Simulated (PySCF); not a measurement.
**Sulfuryl fluoride (SO2F2): electronic excitations at several levels of theory**

Aim: compute the electronic excitations of Sulfuryl fluoride (SO2F2) (`O=S(=O)(F)F`) at several levels, and see how far they spread and what each costs.

Computed with PySCF 2.14.0, with density-fitted response routines of our own, on a single molecule in the gas phase. Atoms are numbered from 0 throughout.

**The experiment to reproduce.**

NIST CCCBDB Release 22 (SRD 101), experimental dipoles reports, for the gas: dipole moment 1.12 D.

How close the calculation comes is told below.

## Step 1: The starting structure

5 atoms, charge 0, multiplicity 1; geometry from: MMFF94s.

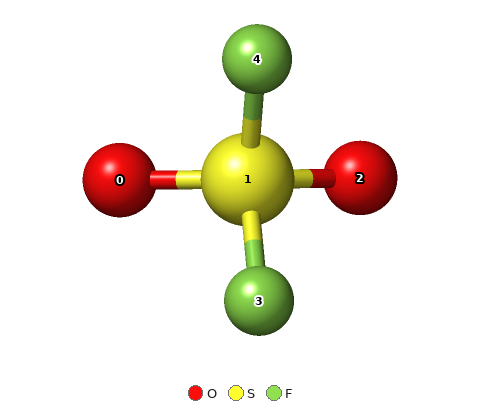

The starting geometry (oxygen red, sulfur yellow, fluorine green), atoms numbered.

## Step 2: Geometry optimisation at PBE0-D3(BJ)/def2-SVP

The job: settings as JSON, then the geometry in Å.

```
{"job": {"xc": "PBE0", "basis": "def2-SVP", "d3": "d3bj", "grid": 1, "kind": "geom"}, "charge": 0, "multiplicity": 1}
O     -0.228879    -1.082663    -1.012972
S     -0.038966    -0.095833     0.027488
O     -0.348082    -0.336338     1.419991
F     -0.875208     1.184302    -0.406173
F      1.491134     0.330533    -0.028334
```

Run with:

```console
$ OMP_NUM_THREADS=1 python probes_run.py task.json out
```

The driver reads the jobs from task.json and runs them one after another.

Output:

```text
step   0  E = -747.35901153  max force = 0.051374
step   1  E = -747.36695090  max force = 0.007751
step   2  E = -747.36758863  max force = 0.005799
step   3  E = -747.36763468  max force = 0.000923
step   4  E = -747.36763968  max force = 0.000298
optimisation converged
```

Wall time 7.8 s (1 thread, shared host).

Along the way:

| step | energy from step 0 (eV) | largest force component (eV/Å) |
| --- | --- | --- |
| 0 | 0.0000 | 2.6418 |
| 1 | -0.2160 | 0.3986 |
| 2 | -0.2334 | 0.2982 |
| 3 | -0.2346 | 0.0475 |
| 4 | -0.2348 | 0.0153 |

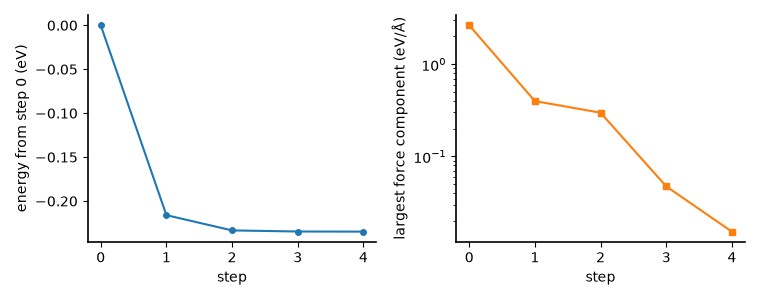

Energy and largest force along the relaxation.

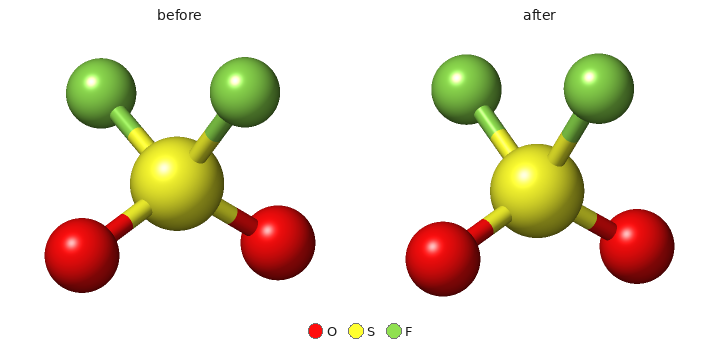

The geometry before (left) and after (right).

Distances of close pairs at the start and the end, largest changes first:

| bond | before (Å) | after (Å) | change (Å) |
| --- | --- | --- | --- |
| O0–S1 | 1.447 | 1.424 | -0.023 |
| S1–O2 | 1.447 | 1.424 | -0.022 |
| S1–F3 | 1.589 | 1.576 | -0.014 |
| S1–F4 | 1.589 | 1.576 | -0.014 |

The next job starts from the end point, and lists it.

| at the end point | value |
| --- | --- |
| point group (found at 0.08 Å tolerance) | C2v |
| rotational constants (GHz, main isotopes) | 4.929, 4.863, 4.847 |
| dipole moment (D) | 0.78 |

## Step 3: Excited states and response: HF/def2-SVPD

The job: settings as JSON, then the geometry in Å.

```
{"job": {"kind": "uv", "xc": "HF", "basis": "def2-SVPD", "ip": true}, "charge": 0, "multiplicity": 1}
O     -0.347937    -0.362147     1.421549
S     -0.061405    -0.149824     0.042903
O     -0.245894    -1.098279    -1.003336
F      1.406364     0.412477    -0.066417
F     -0.751126     1.197787    -0.394693
```

Method: TDDFT HF/def2-SVPD, vertical, gas phase, core orbitals frozen in the response.

Output:

```text
final grid: 57376 points
cycle   1  E = -745.4233182833  dE =  1.639e+00  |g| = 1.059e+00  |ddm| = 2.857e+00
cycle   2  E = -745.5457468743  dE = -1.224e-01  |g| = 7.251e-01  |ddm| = 1.613e+00
cycle   3  E = -745.6405005663  dE = -9.475e-02  |g| = 7.885e-02  |ddm| = 6.937e-01
cycle   4  E = -745.6417441398  dE = -1.244e-03  |g| = 2.395e-02  |ddm| = 7.777e-02
cycle   5  E = -745.6419163018  dE = -1.722e-04  |g| = 8.690e-03  |ddm| = 3.629e-02
cycle   6  E = -745.6419340367  dE = -1.773e-05  |g| = 2.059e-03  |ddm| = 7.642e-03
cycle   7  E = -745.6419367946  dE = -2.758e-06  |g| = 4.198e-04  |ddm| = 4.881e-03
cycle   8  E = -745.6419368859  dE = -9.128e-08  |g| = 9.130e-05  |ddm| = 8.470e-04
cycle   9  E = -745.6419368908  dE = -4.901e-09  |g| = 1.937e-05  |ddm| = 2.113e-04
cycle  10  E = -745.6419368911  dE = -2.756e-10  |g| = 6.709e-06  |ddm| = 5.182e-05
converged SCF energy = -745.6419368911

Static polarisability (au): isotropic 25.876, principal 24.076 25.438 28.115

Singlet excitations
state   eV       nm        f      main configurations
  1  10.0165    123.8   0.00828   H->L 0.38, H->L+8 0.28, H->L+11 0.16
  2  10.0964    122.8   0.00012   H->L+4 0.64, H->L+10 0.10
  3  10.2677    120.8   0.00000   H-1->L 0.33, H-1->L+8 0.25, H-1->L+11 0.16
  4  11.2408    110.3   0.03233   H-1->L+4 0.53
  5  11.5575    107.3   0.10638   H-2->L 0.34, H-2->L+8 0.32
  6  11.8494    104.6   0.09931   H-3->L 0.34, H-3->L+8 0.25, H-3->L+11 0.11
  7  11.9982    103.3   0.00966   H-3->L+4 0.72, H-3->L+10 0.11
  8  12.0411    103.0   0.00000   H-1->L+11 0.29, H-1->L+8 0.18, H-1->L+5 0.15
  9  12.5350     98.9   0.06890   H-2->L+4 0.50, H-3->L+11 0.14
 10  12.6772     97.8   0.07303   H->L 0.30, H->L+8 0.25, H->L+2 0.16

Triplet excitations (Tamm-Dancoff, eV): 9.1619 9.4156 9.4681 9.7846
Vertical ionisation energy (delta-SCF) = 12.9767 eV
```

Run time: 5.8 s. Hardware: 1 thread, shared host.

Frontier orbitals and where they lie:

| orbital | eV | atoms |
| --- | --- | --- |
| HOMO−3 | -17.20 | O0 37 %, O2 37 %, S1 15 % |
| HOMO−2 | -16.89 | O0 33 %, O2 33 %, S1 12 % |
| HOMO−1 | -15.75 | O2 41 %, O0 41 %, S1 9 % |
| HOMO | -15.37 | O2 44 %, O0 44 %, S1 6 % |
| LUMO | 1.66 | S1 68 %, O2 8 %, O0 8 % |
| LUMO+1 | 2.42 | S1 78 %, F3 6 %, F4 6 % |
| LUMO+2 | 2.49 | S1 77 %, F4 6 %, F3 6 % |

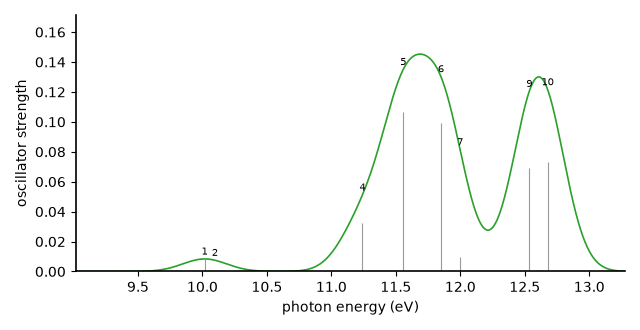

Absorption spectrum from the 10 singlet states computed; above the last one it falls off for lack of states. Lines are broadened to a width of 0.40 eV (Gaussian).

Ground-state properties from the same run:

| property | computed | measured |
| --- | --- | --- |
| dipole moment (D) | 0.96 | 1.12 |
| polarisability (Å³) | 3.83 | – |
| HOMO–LUMO gap (eV) | 17.03 | – |
| −ε(HOMO) (eV) | 15.37 | – |

Measured: gas; NIST CCCBDB Release 22 (SRD 101), experimental dipoles.

## Step 4: Excited states and response: LDA/def2-SVPD

The job: settings as JSON, then the geometry in Å.

```
{"job": {"kind": "uv", "xc": "LDA", "basis": "def2-SVPD", "ip": true}, "charge": 0, "multiplicity": 1}
O     -0.347937    -0.362147     1.421549
S     -0.061405    -0.149824     0.042903
O     -0.245894    -1.098279    -1.003336
F      1.406364     0.412477    -0.066417
F     -0.751126     1.197787    -0.394693
```

Level: TDDFT LDA/def2-SVPD, vertical, gas phase, core orbitals frozen in the response.

Output:

```text
coarse grid: 5968 points
cycle   1  E = -743.8894374852  dE =  1.541e+00  |g| = 1.232e+00  |ddm| = 3.046e+00
cycle   2  E = -742.1295009403  dE =  1.760e+00  |g| = 3.247e+00  |ddm| = 4.021e+00
cycle   3  E = -744.1237797875  dE = -1.994e+00  |g| = 5.519e-01  |ddm| = 3.208e+00
cycle   4  E = -744.1702079209  dE = -4.643e-02  |g| = 1.989e-01  |ddm| = 5.124e-01
cycle   5  E = -744.1765146521  dE = -6.307e-03  |g| = 2.770e-02  |ddm| = 1.186e-01
cycle   6  E = -744.1766777161  dE = -1.631e-04  |g| = 7.883e-03  |ddm| = 3.017e-02
cycle   7  E = -744.1766898038  dE = -1.209e-05  |g| = 2.382e-03  |ddm| = 7.723e-03
cycle   8  E = -744.1766904974  dE = -6.936e-07  |g| = 1.456e-03  |ddm| = 2.718e-03
final grid: 57376 points
cycle   9  E = -744.2491700194  dE = -3.437e-06  |g| = 4.903e-03  |ddm| = 1.096e-02
cycle  10  E = -744.2491371170  dE =  3.290e-05  |g| = 1.408e-02  |ddm| = 1.390e-02
cycle  11  E = -744.2491741297  dE = -3.701e-05  |g| = 1.382e-03  |ddm| = 1.074e-02
cycle  12  E = -744.2491744443  dE = -3.146e-07  |g| = 3.102e-04  |ddm| = 1.091e-03
cycle  13  E = -744.2491744562  dE = -1.196e-08  |g| = 1.616e-04  |ddm| = 3.013e-04
cycle  14  E = -744.2491744608  dE = -4.594e-09  |g| = 3.946e-05  |ddm| = 1.490e-04
cycle  15  E = -744.2491744611  dE = -3.097e-10  |g| = 4.148e-06  |ddm| = 3.957e-05
converged SCF energy = -744.2491744611

Static polarisability (au): isotropic 30.359, principal 27.902 29.862 33.311

Singlet excitations
state   eV       nm        f      main configurations
  1   7.0207    176.6   0.00082   H->L 1.00
  2   7.4070    167.4   0.00000   H-1->L 0.99
  3   7.9604    155.8   0.00000   H->L+1 0.99
  4   8.5163    145.6   0.01904   H-2->L 0.97
  5   8.7795    141.2   0.00350   H-1->L+1 0.60, H->L+2 0.38
  6   8.8955    139.4   0.04121   H-3->L 0.89, H-2->L+1 0.09
  7   9.3631    132.4   0.00002   H-1->L+2 0.99
  8   9.4099    131.8   0.01756   H-4->L 0.38, H->L+2 0.37, H-1->L+1 0.14
  9   9.6615    128.3   0.00075   H-3->L+1 0.92
 10   9.8795    125.5   0.02867   H-2->L+1 0.68, H->L+4 0.09

Triplet excitations (Tamm-Dancoff, eV): 6.6632 7.0707 7.6472 7.7490
Vertical ionisation energy (delta-SCF) = 13.3414 eV
Vertical electron affinity (delta-SCF) = -0.3354 eV
```

It took 19 s on 1 thread, shared host.

This run: HOMO -9.31 eV, LUMO -2.48 eV; lowest singlet 7.02 eV.

## Step 5: Ultraviolet spectrum: PBE/def2-SVPD

The job: settings as JSON, then the geometry in Å.

```
{"job": {"kind": "uv", "xc": "PBE", "basis": "def2-SVPD", "ip": true}, "charge": 0, "multiplicity": 1}
O     -0.347937    -0.362147     1.421549
S     -0.061405    -0.149824     0.042903
O     -0.245894    -1.098279    -1.003336
F      1.406364     0.412477    -0.066417
F     -0.751126     1.197787    -0.394693
```

With the program's defaults for keys left out, this is: TDDFT PBE/def2-SVPD, vertical, gas phase, core orbitals frozen in the response.

Output:

```text
coarse grid: 5968 points
cycle   1  E = -746.9812373567  dE =  1.550e+00  |g| = 1.260e+00  |ddm| = 3.007e+00
cycle   2  E = -745.3081084931  dE =  1.673e+00  |g| = 3.188e+00  |ddm| = 3.962e+00
cycle   3  E = -747.2270105940  dE = -1.919e+00  |g| = 5.489e-01  |ddm| = 3.166e+00
cycle   4  E = -747.2741508764  dE = -4.714e-02  |g| = 1.907e-01  |ddm| = 5.161e-01
cycle   5  E = -747.2800587822  dE = -5.908e-03  |g| = 2.780e-02  |ddm| = 1.191e-01
cycle   6  E = -747.2802237375  dE = -1.650e-04  |g| = 7.372e-03  |ddm| = 2.982e-02
cycle   7  E = -747.2802345807  dE = -1.084e-05  |g| = 2.147e-03  |ddm| = 7.342e-03
cycle   8  E = -747.2802351186  dE = -5.379e-07  |g| = 1.366e-03  |ddm| = 2.536e-03
final grid: 57376 points
cycle   9  E = -747.4015279849  dE = -1.570e-05  |g| = 8.917e-03  |ddm| = 3.174e-02
cycle  10  E = -747.4014721757  dE =  5.581e-05  |g| = 1.928e-02  |ddm| = 2.003e-02
cycle  11  E = -747.4015388039  dE = -6.663e-05  |g| = 4.317e-03  |ddm| = 1.695e-02
cycle  12  E = -747.4015422284  dE = -3.424e-06  |g| = 9.557e-04  |ddm| = 3.648e-03
cycle  13  E = -747.4015423862  dE = -1.578e-07  |g| = 2.891e-04  |ddm| = 9.684e-04
cycle  14  E = -747.4015423985  dE = -1.233e-08  |g| = 1.334e-04  |ddm| = 2.806e-04
cycle  15  E = -747.4015424018  dE = -3.305e-09  |g| = 4.558e-06  |ddm| = 1.007e-04
cycle  16  E = -747.4015424018  dE = -6.821e-13  |g| = 2.014e-06  |ddm| = 5.297e-06
converged SCF energy = -747.4015424018

Static polarisability (au): isotropic 30.423, principal 27.981 29.930 33.359

Singlet excitations
state   eV       nm        f      main configurations
  1   7.0329    176.3   0.00118   H->L 1.00
  2   7.4143    167.2   0.00000   H-1->L 0.99
  3   8.0012    155.0   0.00000   H->L+1 0.99
  4   8.5138    145.6   0.02209   H-2->L 0.97
  5   8.7763    141.3   0.00261   H-1->L+1 0.57, H->L+2 0.42
  6   8.8777    139.7   0.04490   H-3->L 0.90, H-2->L+1 0.08
  7   9.3365    132.8   0.00007   H-1->L+2 0.99
  8   9.3602    132.5   0.02208   H->L+2 0.36, H-4->L 0.26, H-1->L+1 0.18
  9   9.6799    128.1   0.00059   H-3->L+1 0.93
 10   9.7872    126.7   0.01461   H->L+3 0.66, H-4->L 0.33

Triplet excitations (Tamm-Dancoff, eV): 6.6369 7.0359 7.6271 7.6922
Vertical ionisation energy (delta-SCF) = 13.0144 eV
Vertical electron affinity (delta-SCF) = -0.5061 eV
```

It took 29 s on 1 thread, shared host.

In short: HOMO -9.07 eV, LUMO -2.20 eV; lowest singlet 7.03 eV.

## Step 6: TDDFT and polarisability: B3LYP/def2-SVPD

The job: settings as JSON, then the geometry in Å.

```
{"job": {"kind": "uv", "xc": "B3LYP", "basis": "def2-SVPD", "ip": true}, "charge": 0, "multiplicity": 1}
O     -0.347937    -0.362147     1.421549
S     -0.061405    -0.149824     0.042903
O     -0.245894    -1.098279    -1.003336
F      1.406364     0.412477    -0.066417
F     -0.751126     1.197787    -0.394693
```

With the program's defaults for keys left out, this is: TDDFT B3LYP/def2-SVPD, vertical, gas phase, core orbitals frozen in the response.

Output:

```text
coarse grid: 5968 points
cycle   1  E = -747.5099468408  dE =  1.582e+00  |g| = 1.244e+00  |ddm| = 2.955e+00
cycle   2  E = -746.6857442039  dE =  8.242e-01  |g| = 2.455e+00  |ddm| = 3.169e+00
cycle   3  E = -747.7814357716  dE = -1.096e+00  |g| = 3.127e-01  |ddm| = 2.278e+00
cycle   4  E = -747.7966633098  dE = -1.523e-02  |g| = 1.065e-01  |ddm| = 2.833e-01
cycle   5  E = -747.7984855684  dE = -1.822e-03  |g| = 7.551e-03  |ddm| = 6.161e-02
cycle   6  E = -747.7984978180  dE = -1.225e-05  |g| = 1.940e-03  |ddm| = 9.179e-03
cycle   7  E = -747.7984985086  dE = -6.906e-07  |g| = 4.641e-04  |ddm| = 1.734e-03
final grid: 57376 points
cycle   8  E = -747.8904627181  dE = -6.261e-06  |g| = 3.871e-03  |ddm| = 1.474e-02
cycle   9  E = -747.8904588837  dE =  3.834e-06  |g| = 6.182e-03  |ddm| = 6.276e-03
cycle  10  E = -747.8904649989  dE = -6.115e-06  |g| = 8.243e-04  |ddm| = 4.217e-03
cycle  11  E = -747.8904651173  dE = -1.184e-07  |g| = 2.453e-04  |ddm| = 7.499e-04
cycle  12  E = -747.8904651285  dE = -1.119e-08  |g| = 4.356e-05  |ddm| = 2.276e-04
cycle  13  E = -747.8904651288  dE = -3.165e-10  |g| = 2.235e-05  |ddm| = 4.816e-05
converged SCF energy = -747.8904651288

Static polarisability (au): isotropic 29.260, principal 26.934 28.764 32.083

Singlet excitations
state   eV       nm        f      main configurations
  1   7.6382    162.3   0.00201   H->L 0.98
  2   7.9899    155.2   0.00000   H-1->L 0.98
  3   8.3846    147.9   0.00000   H->L+1 0.99
  4   9.1815    135.0   0.03496   H-2->L 0.94
  5   9.2271    134.4   0.00675   H-1->L+1 0.62, H->L+2 0.31
  6   9.5201    130.2   0.05613   H-3->L 0.89, H-2->L+1 0.09
  7   9.8830    125.5   0.00000   H-1->L+2 0.92
  8  10.1102    122.6   0.03737   H->L+2 0.54, H-4->L 0.20, H-1->L+1 0.14
  9  10.1237    122.5   0.00449   H-3->L+1 0.97
 10  10.5260    117.8   0.03937   H-2->L+1 0.63, H->L+4 0.13, H-3->L+2 0.13

Triplet excitations (Tamm-Dancoff, eV): 7.1719 7.5422 8.0219 8.0329
Vertical ionisation energy (delta-SCF) = 13.4673 eV
Vertical electron affinity (delta-SCF) = -0.5261 eV
```

Run time: 24 s. Hardware: 1 thread, shared host.

In short: HOMO -10.58 eV, LUMO -1.46 eV; lowest singlet 7.64 eV.

## Step 7: Ultraviolet spectrum: PBE0/def2-SVPD

The job: settings as JSON, then the geometry in Å.

```
{"job": {"kind": "uv", "xc": "PBE0", "basis": "def2-SVPD", "ip": true}, "charge": 0, "multiplicity": 1}
O     -0.347937    -0.362147     1.421549
S     -0.061405    -0.149824     0.042903
O     -0.245894    -1.098279    -1.003336
F      1.406364     0.412477    -0.066417
F     -0.751126     1.197787    -0.394693
```

Level: TDDFT PBE0/def2-SVPD, vertical, gas phase, core orbitals frozen in the response.

Output:

```text
coarse grid: 5968 points
cycle   1  E = -747.0635358034  dE =  1.557e+00  |g| = 1.158e+00  |ddm| = 2.949e+00
cycle   2  E = -746.4851986265  dE =  5.783e-01  |g| = 2.126e+00  |ddm| = 2.821e+00
cycle   3  E = -747.3042348058  dE = -8.190e-01  |g| = 2.446e-01  |ddm| = 1.960e+00
cycle   4  E = -747.3137948649  dE = -9.560e-03  |g| = 7.900e-02  |ddm| = 2.231e-01
cycle   5  E = -747.3148078152  dE = -1.013e-03  |g| = 4.636e-03  |ddm| = 4.647e-02
cycle   6  E = -747.3148122257  dE = -4.410e-06  |g| = 6.395e-04  |ddm| = 4.651e-03
final grid: 57376 points
cycle   7  E = -747.4064438955  dE = -1.365e-05  |g| = 5.229e-03  |ddm| = 2.345e-02
cycle   8  E = -747.4064366379  dE =  7.258e-06  |g| = 8.185e-03  |ddm| = 9.924e-03
cycle   9  E = -747.4064486548  dE = -1.202e-05  |g| = 1.282e-03  |ddm| = 6.765e-03
cycle  10  E = -747.4064489589  dE = -3.041e-07  |g| = 8.163e-05  |ddm| = 1.182e-03
cycle  11  E = -747.4064489593  dE = -3.561e-10  |g| = 7.072e-05  |ddm| = 1.157e-04
cycle  12  E = -747.4064489601  dE = -8.515e-10  |g| = 1.869e-05  |ddm| = 6.306e-05
converged SCF energy = -747.4064489601

Static polarisability (au): isotropic 28.856, principal 26.585 28.360 31.622

Singlet excitations
state   eV       nm        f      main configurations
  1   7.9339    156.3   0.00218   H->L 0.97
  2   8.2870    149.6   0.00000   H-1->L 0.97
  3   8.5330    145.3   0.00000   H->L+1 0.98
  4   9.4190    131.6   0.00798   H-1->L+1 0.63, H->L+2 0.29
  5   9.4734    130.9   0.03617   H-2->L 0.92
  6   9.8322    126.1   0.05628   H-3->L 0.86, H-2->L+1 0.11
  7  10.0825    123.0   0.00000   H-1->L+2 0.89, H-1->L+6 0.09
  8  10.3047    120.3   0.00565   H-3->L+1 0.96
  9  10.4155    119.0   0.04774   H->L+2 0.56, H-4->L 0.18, H-1->L+1 0.15
 10  10.7548    115.3   0.05102   H-2->L+1 0.63, H-3->L+2 0.14

Triplet excitations (Tamm-Dancoff, eV): 7.4128 7.7822 8.1289 8.1394
Vertical ionisation energy (delta-SCF) = 13.4767 eV
```

Wall time 19 s (1 thread, shared host).

Key values: HOMO -10.87 eV, LUMO -1.05 eV; lowest singlet 7.93 eV.

## Step 8: Excited states and response: BHandHLYP/def2-SVPD

The job: settings as JSON, then the geometry in Å.

```
{"job": {"kind": "uv", "xc": "BHandHLYP", "basis": "def2-SVPD", "ip": true}, "charge": 0, "multiplicity": 1}
O     -0.347937    -0.362147     1.421549
S     -0.061405    -0.149824     0.042903
O     -0.245894    -1.098279    -1.003336
F      1.406364     0.412477    -0.066417
F     -0.751126     1.197787    -0.394693
```

With the program's defaults for keys left out, this is: TDDFT BHandHLYP/def2-SVPD, vertical, gas phase, core orbitals frozen in the response.

Output:

```text
coarse grid: 5968 points
cycle   1  E = -747.4096800971  dE =  1.597e+00  |g| = 1.143e+00  |ddm| = 2.898e+00
cycle   2  E = -747.2303346103  dE =  1.793e-01  |g| = 1.538e+00  |ddm| = 2.305e+00
cycle   3  E = -747.6514247240  dE = -4.211e-01  |g| = 1.349e-01  |ddm| = 1.388e+00
cycle   4  E = -747.6542544026  dE = -2.830e-03  |g| = 4.999e-02  |ddm| = 1.198e-01
cycle   5  E = -747.6546659490  dE = -4.115e-04  |g| = 6.507e-03  |ddm| = 3.499e-02
cycle   6  E = -747.6546741231  dE = -8.174e-06  |g| = 1.287e-03  |ddm| = 6.088e-03
final grid: 57376 points
cycle   7  E = -747.7138376834  dE = -2.870e-06  |g| = 1.558e-03  |ddm| = 1.100e-02
cycle   8  E = -747.7138375503  dE =  1.331e-07  |g| = 1.876e-03  |ddm| = 2.186e-03
cycle   9  E = -747.7138381121  dE = -5.617e-07  |g| = 1.360e-04  |ddm| = 1.207e-03
cycle  10  E = -747.7138381149  dE = -2.885e-09  |g| = 1.128e-04  |ddm| = 1.657e-04
cycle  11  E = -747.7138381174  dE = -2.502e-09  |g| = 1.031e-05  |ddm| = 1.296e-04
cycle  12  E = -747.7138381175  dE = -5.411e-11  |g| = 3.908e-06  |ddm| = 2.275e-05
converged SCF energy = -747.7138381175

Static polarisability (au): isotropic 27.708, principal 25.593 27.228 30.304

Singlet excitations
state   eV       nm        f      main configurations
  1   8.6104    144.0   0.00390   H->L 0.82, H->L+5 0.09
  2   8.9010    139.3   0.00000   H-1->L 0.71, H->L+1 0.11
  3   9.0368    137.2   0.00000   H->L+1 0.76, H-1->L 0.11, H->L+4 0.10
  4   9.9628    124.4   0.01379   H-1->L+1 0.58, H->L+2 0.14, H->L+6 0.09
  5  10.1733    121.9   0.05639   H-2->L 0.74, H-2->L+5 0.12
  6  10.5036    118.0   0.07136   H-3->L 0.72, H-2->L+1 0.09
  7  10.6889    116.0   0.00000   H-1->L+2 0.44, H-1->L+6 0.25, H-1->L+5 0.22
  8  10.8348    114.4   0.00941   H-3->L+1 0.85, H-3->L+4 0.10
  9  11.1964    110.7   0.06631   H->L+5 0.36, H->L+2 0.29, H-1->L+1 0.10
 10  11.3479    109.3   0.06147   H-2->L+1 0.55, H-3->L+6 0.09, H-3->L 0.09

Triplet excitations (Tamm-Dancoff, eV): 8.0040 8.3395 8.5651 8.6564
Vertical ionisation energy (delta-SCF) = 13.6927 eV
```

Run time: 19 s. Hardware: 1 thread, shared host.

This run: HOMO -12.60 eV, LUMO -0.16 eV; lowest singlet 8.61 eV.

[end of part 1 of 2]
